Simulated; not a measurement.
## LaP (Fm-3m): heat capacity C_V against temperature, fitted and tested on a withheld row

System: LaP (Fm-3m), 1 La and 1 P in the cell. Cell as run: a = 4.228, b = 4.228, c = 4.228 Å, angles 60.0, 60.0, 60.0°, 2 atoms. From the study “Lattice dynamics of LaP (Fm-3m)”.

Method: DFT PBEsol, scalar-relativistic, plane waves, PAW. Settings shared by all rows: cutoff 420 eV, 12×12×12 k-mesh, 4×4×4 q-mesh, Methfessel-Paxton occupations, smearing width 0.15 eV. Spin-orbit coupling is left out, which can matter for the heavy elements here. These are harmonic frequencies at zero temperature: anharmonic shifts, linewidths and thermal expansion are left out.

Harmonic thermodynamic functions per atom, from the density of states. Interpolated from a 4×4×4 q mesh.

Results; the value marked ? is withheld:

```csv
temperature (K),heat capacity C_V (J/mol-atom/K)
0,0.00
50,7.10
100,16.00
200,22.00
300,23.55
400,?
500,24.43
600,24.58
700,24.68
800,24.74
900,24.78
1000,24.81
```

Q: Fit the rows given and predict the heat capacity C_V at temperature = 400 K.

**Law.** At high temperature the harmonic heat capacity approaches 3R as C_V = 3R (1 − Θ²/20T² + b/T⁴), a parabola in 1/T², with Θ the second-moment Debye temperature. Only rows above 0.85 × 3R are used. In symbols, C_V = c0 + c1 w + c2 w², w = 10⁴/T², with heat capacity C_V in J/mol-atom/K.

**Fit.** Least squares on 8 rows gives c0 = 24.9428, c1 = -13.1227 and c2 = 5.4032.

```csv
temperature (K),w,computed,fit,computed − fit
200,0.25,22.00,22.000,0.000
300,0.11111,23.55,23.551,-0.001
500,0.04,24.43,24.427,0.003
600,0.027778,24.58,24.582,-0.002
700,0.020408,24.68,24.677,0.003
800,0.015625,24.74,24.739,0.001
900,0.012346,24.78,24.782,-0.002
1000,0.01,24.81,24.812,-0.002
```

The intercept, 24.94, stands against 3R = 24.94 J/(mol K). From the linear term, Θ = √(−20 × 10⁴ c1 / c0) = 324 K.

**Prediction.** At temperature = 400 K, w = 0.0625, so the law predicts 24.144 J/mol-atom/K. The computed value is 24.14 J/mol-atom/K, within one unit of its last digit of the prediction. The row lies between fitted rows, so this is an interpolation. The miss is of the size of the rounding of the printed values.

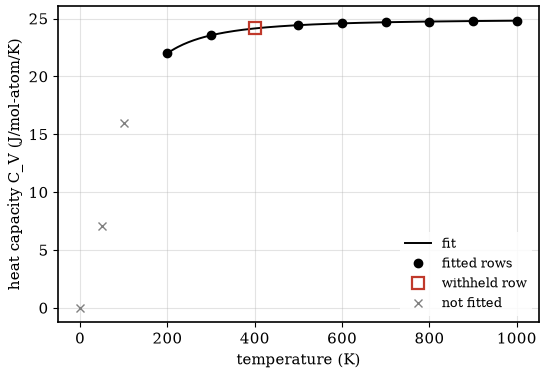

The rows, the fitted law and the withheld row.

Run time: 83 s on 4 threads of AMD EPYC 9R45 (Zen 5), shared host (DFPT phonons, PBEsol, LaP, 2 atoms, k-mesh 12×12×12, cutoff 420 eV, q-mesh 4×4×4).

[Logs are printed without paths, hosts, clocks, repeated set-up lines and the standing remarks that a program may print on its own settings, such as how far it seeks lower states.]

[Hosts, paths, dates, database ids (printed as entryN), source tags and the programs' standing remarks are cut or masked in the printed files.]
